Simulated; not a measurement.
## Optical response of a layer of Te2Pt (model structure)

Aim: how much light one layer of Te2Pt (model structure) absorbs, and at which energies. The cell was made here by substitution or stacking, whether or not such a phase is known.

Method: DFT, PBE, plane-wave PAW, default files, scalar-relativistic, independent-particle optical response without local fields.

## Step 1: The starting structure

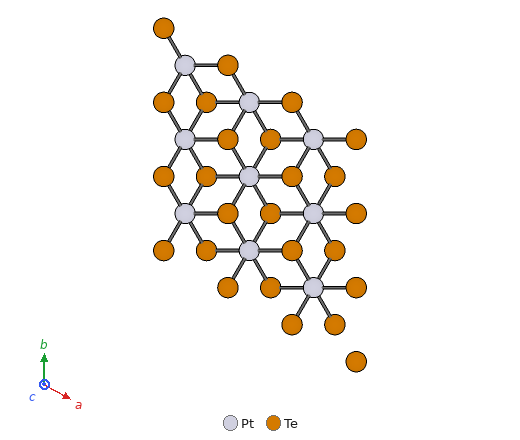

Start, viewed from above; platinum light grey, tellurium orange. 3×3×1 cells are drawn. Bonds to atoms that aren't drawn are left out. Some periodic images of atoms are drawn too.

The cell holds 3 atoms: 1 Pt and 2 Te. Its edges and angles: a = 4.010 Å, b = 4.010 Å, c = 28.893 Å, α = 90.0°, β = 90.0°, γ = 120.0°. All Pd replaced by Pt in a single layer of Te2Pd. Vacuum lies along c. The height across the vacuum is the one that the program set for its solve, not the one typed.

As a file:

```cif
data_structure
_symmetry_space_group_name_H-M 'P 1'
_symmetry_Int_Tables_number 1
_cell_length_a 4.0102
_cell_length_b 4.0102
_cell_length_c 28.8928
_cell_angle_alpha 90.000
_cell_angle_beta 90.000
_cell_angle_gamma 120.000
_cell_volume 402.40
loop_
_atom_site_label
_atom_site_type_symbol
_atom_site_fract_x
_atom_site_fract_y
_atom_site_fract_z
_atom_site_occupancy
Pt1 Pt 0.33333 0.66667 0.32124 1
Te2 Te 0.00000 0.00000 0.36531 1
Te3 Te 0.66667 0.33333 0.27717 1
```

## Step 2: Relaxation

Spectra hang on bond lengths, so the cell is first brought to its minimum.

This step: DFT, PBE, plane-wave PAW, default files, scalar-relativistic, relaxation.

Input file input.yaml:

```yaml
crystal:
  lattice:
    - [4.01023843, 0.0, 0.0]
    - [-2.00511922, 3.47296836, 0.0]
    - [0.0, 0.0, 18.5631]
  atoms:
    - { symbol: Pt, position: [0.33333333, 0.66666667, 0.5] }
    - { symbol: Te, position: [0.0, 0.0, 0.56858834] }
    - { symbol: Te, position: [0.66666667, 0.33333333, 0.43141166] }
  periodic: [true, true, false]
kpoints:
  mp_grid: { grid: [8, 8, 1] }
scf:
  occupations: { method: fermi_dirac, width: 0.05 }
hamiltonian:
  xc: pbe
  pseudopotentials: { kind: paw }
output:
  forces: true
  stress: true
relax:
  f_tol: 0.02
  max_steps: 50
  cell: {}
```

Run with:

```bash
$ dft run input.yaml --threads 4 --pin off --max-ram 8192MiB --backend cpu --events-out ev --progress --plain --runs-dir out
```

Numbers of over 12 decimals in the logs are rounded to 6 here.

Log:

```text
Warning: crystal.periodic: the lattice vector that does not repeat stood 0.000° off the slab's normal, 18.563 Å along it as the deck builds it. The run solves the slab on a vector along the normal, 28.893 Å long, with every atom where it was (on the deck's vector they left 16.02 Å outside them, and the widest stretch free of ions among them is 1.27 Å). A fractional position that the run reports is one of the run's ce [...]
crystal.periodic: the lattice vector that does not repeat stood 0.000° off the slab's normal, 18.563 Å along it as the deck builds it. The run solves the slab on a vector along the normal, 28.893 Å long, with every atom where it was (on the deck's vector they left 16.02 Å outside them, and the widest stretch free of ions among them is 1.27 Å). A fractional position that the run reports is one of the run's cell, which [...]
Engine: dft, x86_64-unknown-linux-gnu
Pseudopotentials: kind: paw
Pseudopotential: Pt, paw, valence charge 18, recommended cutoff 420 eV (normal), Pt.paw
Pseudopotential: Te, paw, valence charge 16, recommended cutoff 420 eV (normal), Te.paw
Functional definition: PBE
  parameter kappa = 0.804
  parameter beta = 0.066725
  exchange = pbe_x(kappa = kappa, mu = beta*pi^2/3)
  correlation = pbe_c(beta = beta)
Crystal: 3 atoms, lattice volume = 402.403 Å³
Basis set: ecut = 420 eV, 7873 PW (Γ), exchange–correlation on 54×54×400 points (8 copies of the dense FFT grid, shifted against one another)
Bands: 30, of which v1, the nominal top of the filled ones, is band 25 counted from 1 (24 counted from 0)
Symmetry: 12 space group operations
Space group: P-3m1 (ITA 164), of the structure as read, at distance tolerance 7.4e-5 Å
k-points: 10 of 64
Non-local potential: Pt, projectors of the file, l = 0: 3, l = 1: 2, l = 2: 2, l = 3: 1
Non-local potential: Te, projectors of the file, l = 0: 2, l = 1: 2, l = 2: 2, l = 3: 2
PAW form: soft (Blöchl's): semilocal exchange-correlation on the pseudo side does not see the compensation charge
PAW one-centre angular grid: Pt, 590 points (default); XC on 64 Gauss nodes
PAW one-centre angular grid: Te, 590 points (default); XC on 64 Gauss nodes
Initial density: superposition of atomic densities (neutral atoms: chi_scale 0, normalization atom), corrected by the library's trained network
Initial wavefunctions: pseudopotential atomic-orbital guess
Functional: x = pbe(κ = 0.804, μ = 0.219515), c = pbe(β = 0.066725)
SCF iter   1: F=—  HF=-26483.850215 eV  |F-HF|=—  |Δ(HF+E_count)|=         —  Δρ=1.34e-3  dr2=8.39e-3  ethr=1.77e-3  ⟨swp⟩=15.4  Hψ=2166  notcnv=0
preconditioner: auto → Resta (q_TF=auto, 1.927 Å⁻¹)  ε∞=2.0  [insulator: Δε(μ)=0.808 eV  Ē_g=8.672 eV  σ=0.050 eV  W_gap=1.00  n_scr=58 (ndim 8)  ℏωp=8.7 eV  f_vac=0.773  D(μ)=0.00/eV (n_scr^D=0)  ε∞_Penn≈2.0  vacuum switching on, ρ_ref=5.5e-3 e/Å³]
SCF iter   2: F=—  HF=-26483.845994 eV  |F-HF|=—  |Δ(HF+E_count)|=   4.22e-3  Δρ=6.83e-4  dr2=3.74e-3  ethr=1.68e-5  ⟨swp⟩=3.7  Hψ=883  notcnv=0  defer=1
SCF iter   3: F=—  HF=-26483.845750 eV  |F-HF|=—  |Δ(HF+E_count)|=   2.44e-4  Δρ=3.64e-4  dr2=4.23e-4  ethr=7.47e-6  ⟨swp⟩=2.8  Hψ=481  notcnv=0  defer=1
SCF iter   4: F=—  HF=-26483.846012 eV  |F-HF|=—  |Δ(HF+E_count)|=   2.61e-4  Δρ=1.27e-4  dr2=3.53e-5  ethr=8.46e-7  ⟨swp⟩=3.0  Hψ=571  notcnv=0  defer=1
SCF iter   5: F=—  HF=-26483.846056 eV  |F-HF|=—  |Δ(HF+E_count)|=   4.47e-5  Δρ=2.95e-5  dr2=2.54e-6  ethr=7.06e-8  ⟨swp⟩=3.2  Hψ=605  notcnv=0  defer=1
SCF iter   6: F=—  HF=-26483.846062 eV  |F-HF|=—  |Δ(HF+E_count)|=   5.34e-6  Δρ=4.84e-6  dr2=1.34e-7  ethr=5.08e-9  ⟨swp⟩=3.3  Hψ=665  notcnv=0  defer=1
SCF iter   7: F=-26483.846062 eV  HF=-26483.846062 eV  |F-HF|=7.48e-9  |Δ(HF+E_count)|=   4.93e-8  Δρ=7.35e-7  dr2=4.08e-9  ethr=2.00e-10  ⟨swp⟩=7.0  Hψ=1328  notcnv=0
SCF 1 converged in 7 iterations: F = -26483.846062 eV  dr2 = 4.08e-9
  greatest PAW one-centre occupation: 1.000 electrons in one spin orbital (limit 2), on the Pt atom at site 0 (counted from 0), in its partial waves of l = 0
relax step   1: F+E_penalty+E_count = -26483.84606189 eV  Δ(F+E_penalty+E_count) = +0.000e0 eV  max|allowed force component| = 1.459e0 eV/Å  Δτ_max = 0.0000 Å  P = +3.957 N/m  Ω = 402.403 Å³  fix = [c, alpha, beta]  reactions: c +0.000 N/m  (7 SCF iters, dr2 threshold 1.00e-7 eV, accepted)
Crystal: 3 atoms, lattice volume = 407.036 Å³
Basis set: ecut = 420 eV, 7981 PW (Γ), exchange–correlation on 54×54×400 points (8 copies of the dense FFT grid, shifted against one another)
Initial density: handed on by an earlier stage of this run
Initial wavefunctions: those handed on with the density
iter 1 solved again at ethr=1.27e-4 eV; its pass at ethr=3.10e-3 eV (dr2=6.33e-2 eV) is discarded
SCF iter   1: F=—  HF=-26483.960460 eV  |F-HF|=—  |Δ(HF+E_count)|=         —  Δρ=4.63e-3  dr2=6.73e-2  ethr=1.27e-4  ⟨swp⟩=2.3  Hψ=2187  notcnv=0
preconditioner: auto → Resta (q_TF=auto, 1.924 Å⁻¹)  ε∞=2.2  [insulator: Δε(μ)=0.580 eV  Ē_g=8.017 eV  σ=0.050 eV  W_gap=0.99  n_scr=58 (ndim 8)  ℏωp=8.6 eV  f_vac=0.758  D(μ)=0.02/eV (n_scr^D=0)  ε∞_Penn≈2.2  vacuum switching on, ρ_ref=4.7e-3 e/Å³]
SCF iter   2: F=—  HF=-26483.952651 eV  |F-HF|=—  |Δ(HF+E_count)|=   7.81e-3  Δρ=2.74e-3  dr2=2.32e-2  ethr=1.27e-4  ⟨swp⟩=3.9  Hψ=673  notcnv=0
SCF iter   3: F=—  HF=-26483.953541 eV  |F-HF|=—  |Δ(HF+E_count)|=   8.90e-4  Δρ=1.71e-3  dr2=1.72e-2  ethr=4.64e-5  ⟨swp⟩=2.8  Hψ=481  notcnv=0
SCF iter   4: F=—  HF=-26483.951603 eV  |F-HF|=—  |Δ(HF+E_count)|=   1.94e-3  Δρ=4.30e-4  dr2=6.88e-4  ethr=3.45e-5  ⟨swp⟩=2.9  Hψ=512  notcnv=0
SCF iter   5: F=—  HF=-26483.951635 eV  |F-HF|=—  |Δ(HF+E_count)|=   3.23e-5  Δρ=1.00e-4  dr2=3.64e-5  ethr=1.38e-6  ⟨swp⟩=3.1  Hψ=525  notcnv=0
SCF iter   6: F=—  HF=-26483.951620 eV  |F-HF|=—  |Δ(HF+E_count)|=   1.48e-5  Δρ=2.32e-5  dr2=2.72e-6  ethr=7.29e-8  ⟨swp⟩=3.4  Hψ=589  notcnv=0
SCF iter   7: F=-26483.951622 eV  HF=-26483.951622 eV  |F-HF|=2.11e-8  |Δ(HF+E_count)|=   1.20e-6  Δρ=4.97e-6  dr2=1.11e-7  ethr=6.00e-10  ⟨swp⟩=5.5  Hψ=1618  notcnv=0
SCF 2 converged in 7 iterations: F = -26483.951622 eV  dr2 = 1.11e-7
relax step   2: F+E_penalty+E_count = -26483.95162169 eV  Δ(F+E_penalty+E_count) = -1.056e-1 eV  max|allowed force component| = 7.953e-1 eV/Å  Δτ_max = 0.1949 Å  P = -2.022 N/m  Ω = 407.036 Å³  energy of the carried Pulay correction = -2.262e-4 eV  fix = [c, alpha, beta]  reactions: c -0.000 N/m  (7 SCF iters, dr2 threshold 3.00e-7 eV, accepted)
Crystal: 3 atoms, lattice volume = 406.210 Å³
iter 1 solved again at ethr=2.30e-5 eV; its pass at ethr=3.10e-3 eV (dr2=1.15e-2 eV) is discarded
SCF iter   1: F=—  HF=-26484.021796 eV  |F-HF|=—  |Δ(HF+E_count)|=         —  Δρ=1.83e-3  dr2=9.40e-3  ethr=2.30e-5  ⟨swp⟩=2.3  Hψ=1823  notcnv=0
preconditioner: auto → Resta (q_TF=auto, 1.924 Å⁻¹)  ε∞=2.1  [insulator: Δε(μ)=0.795 eV  Ē_g=8.202 eV  σ=0.050 eV  W_gap=1.00  n_scr=58 (ndim 8)  ℏωp=8.6 eV  f_vac=0.766  D(μ)=0.00/eV (n_scr^D=0)  ε∞_Penn≈2.1  vacuum switching on, ρ_ref=4.9e-3 e/Å³]
SCF iter   2: F=—  HF=-26484.020285 eV  |F-HF|=—  |Δ(HF+E_count)|=   1.51e-3  Δρ=1.02e-3  dr2=2.50e-3  ethr=1.88e-5  ⟨swp⟩=3.2  Hψ=534  notcnv=0
SCF iter   3: F=—  HF=-26484.020329 eV  |F-HF|=—  |Δ(HF+E_count)|=   4.42e-5  Δρ=5.66e-4  dr2=1.74e-3  ethr=5.00e-6  ⟨swp⟩=2.7  Hψ=459  notcnv=0
SCF iter   4: F=—  HF=-26484.020123 eV  |F-HF|=—  |Δ(HF+E_count)|=   2.06e-4  Δρ=1.39e-4  dr2=8.96e-5  ethr=3.48e-6  ⟨swp⟩=2.7  Hψ=425  notcnv=0
SCF iter   5: F=—  HF=-26484.020092 eV  |F-HF|=—  |Δ(HF+E_count)|=   3.05e-5  Δρ=3.47e-5  dr2=3.48e-6  ethr=1.79e-7  ⟨swp⟩=3.2  Hψ=542  notcnv=0
SCF iter   6: F=—  HF=-26484.020093 eV  |F-HF|=—  |Δ(HF+E_count)|=   1.33e-6  Δρ=6.98e-6  dr2=3.53e-7  ethr=6.95e-9  ⟨swp⟩=3.8  Hψ=691  notcnv=0
SCF iter   7: F=-26484.020094 eV  HF=-26484.020094 eV  |F-HF|=5.80e-9  |Δ(HF+E_count)|=   5.31e-8  Δρ=2.15e-6  dr2=2.39e-8  ethr=6.00e-10  ⟨swp⟩=7.0  Hψ=1248  notcnv=0
SCF 3 converged in 7 iterations: F = -26484.020094 eV  dr2 = 2.39e-8
relax step   3: F+E_penalty+E_count = -26484.02009354 eV  Δ(F+E_penalty+E_count) = -6.847e-2 eV  max|allowed force component| = 3.174e-2 eV/Å  Δτ_max = 0.0781 Å  P = -0.207 N/m  Ω = 406.210 Å³  energy of the carried Pulay correction = -1.860e-4 eV  fix = [c, alpha, beta]  reactions: c -0.000 N/m  (7 SCF iters, dr2 threshold 3.00e-7 eV, accepted)
[...]
relax step   4: F+E_penalty+E_count = -26484.02039921 eV  Δ(F+E_penalty+E_count) = -3.057e-4 eV  max|allowed force component| = 4.341e-3 eV/Å  Δτ_max = 0.0012 Å  P = -0.032 N/m  Ω = 405.323 Å³  energy of the carried Pulay correction = -1.428e-4 eV  fix = [c, alpha, beta]  reactions: c -0.000 N/m  (5 SCF iters, dr2 threshold 6.81e-8 eV, accepted)
Initial wavefunctions: pseudopotential atomic-orbital guess (no wavefunctions were taken with the density)
iter 1 solved again at ethr=2.16e-6 eV; its pass at ethr=3.10e-3 eV (dr2=1.08e-3 eV) is discarded
SCF iter   1: F=—  HF=-26484.018902 eV  |F-HF|=—  |Δ(HF+E_count)|=         —  Δρ=5.03e-5  dr2=3.45e-7  ethr=2.16e-6  ⟨swp⟩=5.3  Hψ=2993  notcnv=0
eigensolver tolerance schedule: the retry pair's looser diagonalisation over-reported the residual by 3121.77 of it (diagonalisation noise at an unbounded share of the residual, at the tolerance the schedule requests for it); recorded, not acted on — ethr = c·dr2/N_el stays at c = 1.0e-1
preconditioner: auto → Resta (q_TF=auto, 1.925 Å⁻¹)  ε∞=2.1  [insulator: Δε(μ)=0.799 eV  Ē_g=8.229 eV  σ=0.050 eV  W_gap=1.00  n_scr=58 (ndim 8)  ℏωp=8.7 eV  f_vac=0.766  D(μ)=0.00/eV (n_scr^D=0)  ε∞_Penn≈2.1  vacuum switching on, ρ_ref=4.9e-3 e/Å³]
SCF iter   2: F=—  HF=-26484.019937 eV  |F-HF|=—  |Δ(HF+E_count)|=   1.03e-3  Δρ=2.57e-5  dr2=3.50e-7  ethr=6.91e-10  ⟨swp⟩=5.0  Hψ=1012  notcnv=0
SCF iter   3: F=—  HF=-26484.020229 eV  |F-HF|=—  |Δ(HF+E_count)|=   2.92e-4  Δρ=1.61e-5  dr2=8.67e-8  ethr=6.91e-10  ⟨swp⟩=3.2  Hψ=499  notcnv=0
SCF iter   4: F=—  HF=-26484.020434 eV  |F-HF|=—  |Δ(HF+E_count)|=   2.06e-4  Δρ=7.63e-6  dr2=2.56e-8  ethr=1.73e-10  ⟨swp⟩=3.2  Hψ=467  notcnv=0
SCF iter   5: F=—  HF=-26484.020526 eV  |F-HF|=—  |Δ(HF+E_count)|=   9.13e-5  Δρ=1.77e-6  dr2=4.37e-9  ethr=5.11e-11  ⟨swp⟩=3.4  Hψ=461  notcnv=0
SCF iter   6: F=—  HF=-26484.020537 eV  |F-HF|=—  |Δ(HF+E_count)|=   1.11e-5  Δρ=2.95e-7  dr2=3.82e-10  ethr=8.75e-12  ⟨swp⟩=3.4  Hψ=490  notcnv=0
SCF iter   7: F=-26484.020537 eV  HF=-26484.020537 eV  |F-HF|=6.27e-9  |Δ(HF+E_count)|=   5.31e-7  Δρ=4.95e-8  dr2=1.75e-11  ethr=1.00e-12  ⟨swp⟩=9.0  Hψ=2103  notcnv=0
SCF 5 converged in 7 iterations: F = -26484.020537 eV  dr2 = 1.75e-11
relax step   5: F+E_penalty+E_count = -26484.02053736 eV  Δ(F+E_penalty+E_count) = -1.382e-4 eV  max|allowed force component| = 4.320e-3 eV/Å  Δτ_max = 0.0000 Å  P = -0.033 N/m  Ω = 405.323 Å³  fix = [c, alpha, beta]  reactions: c -0.000 N/m  stress off target by 3.34e-2 N/m on what of the cell is left free  SCF on the basis re-selected at this cell (its energy is not comparable with the rows above)  (7 SCF iters)
basis re-selected at this cell: Δ(F+E_penalty+E_count) = -1.382e-4 eV, ΔP = -0.002 N/m vs the last step (what re-selecting the basis moved, of the pressure what is left beyond the Pulay correction that the steps carried, after the strain that the cell walked since its last selection, with what the two solves' SCF thresholds leave and, on support functions, any second-order correction that the steps lacked; it is no m [...]
SCF converged after 7 iterations
Free energy (F): -26484.020537 eV
Harris-Foulkes:  -26484.020537 eV  (|F-HF|=6.27e-9)
Internal energy: -26484.020486 eV  (E = F + TS)
E sigma→0 (E₀):  -26484.020512 eV
Entropy (-TS):   -0.000051 eV (-0.017 meV/atom)
Fermi energy:    -4.414207 eV
--- Per-component energies (eV) ---
  E_band       = -1593.345107
  E_kinetic    = 998.408050
  E_local      = -98394.221542  (includes V_loc(G=0)·N_el)
  E_nonlocal   = -421.764805
  E_hartree    = 48892.228760
  E_xc         = -510.142840
  E_vxc        = -510.755831  (∫ρ·V_xc dr)
  E_paw        = -18779.164934  (= ΣΔE_a)
  E_vpaw       = -1049.469385  (= ΣTr[D̂ρ^β])
  E_aug_tail   = -0.000130  (compensation charges beyond the density's cutoff)
  E_ewald      = 41730.636956
  E_smearing   = -0.000051  (= −TS)
  E_closure    = 0.000000  (closes the sum)
  Σ components = -26484.020537   (vs F -26484.020537, Δ=0.00e0)
--- Forces (eV/Å), atoms counted from 1 ---
  atom   1  Pt     0.00000000     0.00000000     0.00000000
  atom   2  Te    -0.00000000    -0.00000000     0.00432043
  atom   3  Te     0.00000000     0.00000000    -0.00432043
  max |Σ_I F_I| component: 2.89e-19 eV/Å
--- 2D stress c σ (N/m, compression-positive) ---
       -0.033391       0.000000       0.000000
        0.000000      -0.033391      -0.000000
        0.000000      -0.000000      -0.000000
  P = ½ c Tr σ = -0.0334 N/m
--- Relaxed structure (4 steps of the walk, 4 accepted, 1 SCFs on fresh bases) ---
  F+E_penalty+E_count = -26484.02053736 eV   max|allowed force component| = 4.320e-3 eV/Å   (the final SCF, on the basis selected at the relaxed cell)
  cell:  # Å, volume = 405.3232 Å³
    - [4.024762, 2.8972062966973815e-9, 0]
    - [-2.012381, 3.485546, 0]
    - [0, 0, 28.892849]
  atoms:
    - { symbol: Pt, position: [0.333333, 0.666667, 0.321240] }
    - { symbol: Te, position: [0, -2.1339600990034733e-18, 0.369309] }
    - { symbol: Te, position: [0.666667, 0.333333, 0.273172] }
```

Elapsed: 6.7 s, on 4 threads of Intel Xeon Platinum 8488C (Sapphire Rapids), shared host; peak memory 0.8 GiB.

With the open boundary the program solves in a cell lengthened to 28.9 Å along the normal; volumes below are of that cell.

Step by step:

```
step  energy less that of the first step (eV)  largest force component (eV/Å)  volume (Å³)
   1                                   0.0000                          1.4592       402.40
   2                                  -0.1056                          0.7953       407.04
   3                                  -0.1740                          0.0317       406.21
   4                                  -0.1743                          0.0043       405.32
  5*                                  -0.1745                          0.0043       405.32
```

Relaxation steps marked * repeat the geometry before them on a plane-wave basis chosen anew for their cell, so energy and pressure can jump there.

The run keeps the 12 symmetry operations that it works with, so distortions that break them were not tested.

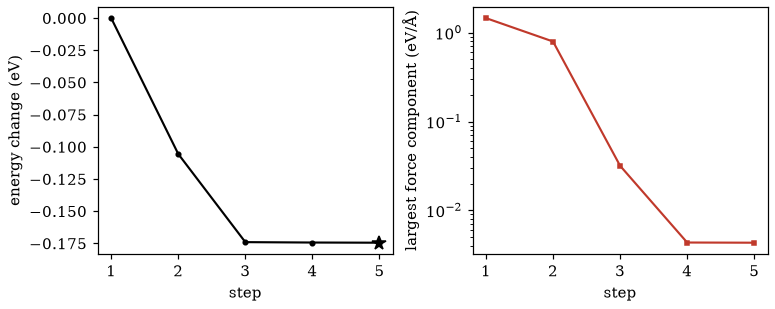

Energy and largest force along the relaxation. Stars mark steps on a basis chosen anew.

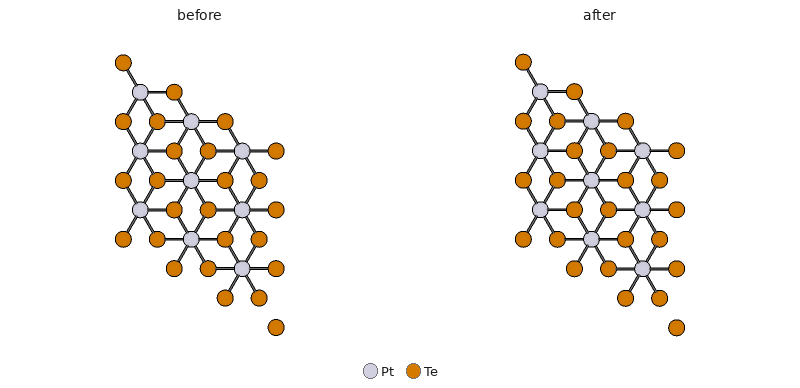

Before and after, at one scale. Bonds to atoms that aren't drawn are left out.

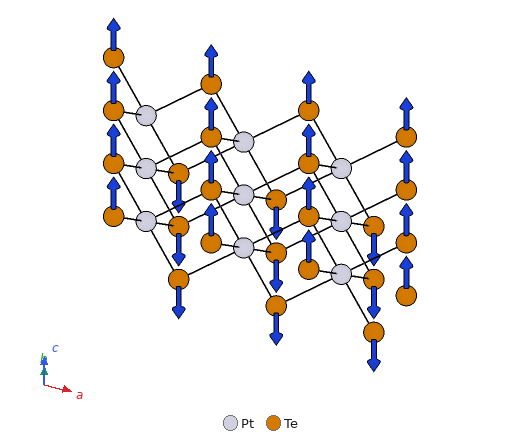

Displacements in the relaxation, exaggerated, measured against the changing cell; the longest in the cell stands for 0.12 Å. Bonds to atoms that aren't drawn are left out. 3×3×1 cells are drawn. Some periodic images of atoms are drawn too.

```
cell as run  before  after  change
      a (Å)   4.010  4.025  +0.4 %
      b (Å)   4.010  4.025  +0.4 %
```

The atoms that moved most (Å, along periodic axes as changes of fractional coordinates times the final cell, across vacuum about the mean position):

```
atom     dx     dy      dz  length
 Te2  0.000  0.000   0.116   0.116
 Te3  0.000  0.000  -0.116   0.116
```

Final coordinates:

```
Pt Te
1.0
     4.02476    0.00000    0.00000
    -2.01238    3.48555    0.00000
     0.00000    0.00000   28.89285
Pt Te
1 2
Direct
  0.33333 0.66667 0.32124
  0.00000 0.00000 0.36931
  0.66667 0.33333 0.27317
```

The relaxation ends with a largest force component of 0.0043 eV/Å.

(Part 1 of 2 ends here.)

[Logs are printed without paths, hosts, clocks, repeated set-up lines and the standing remarks that a program may print on its own settings, such as how far it seeks lower states.]

[Hosts, paths, dates, database ids (printed as entryN), source tags and the programs' standing remarks are cut or masked in the printed files.]
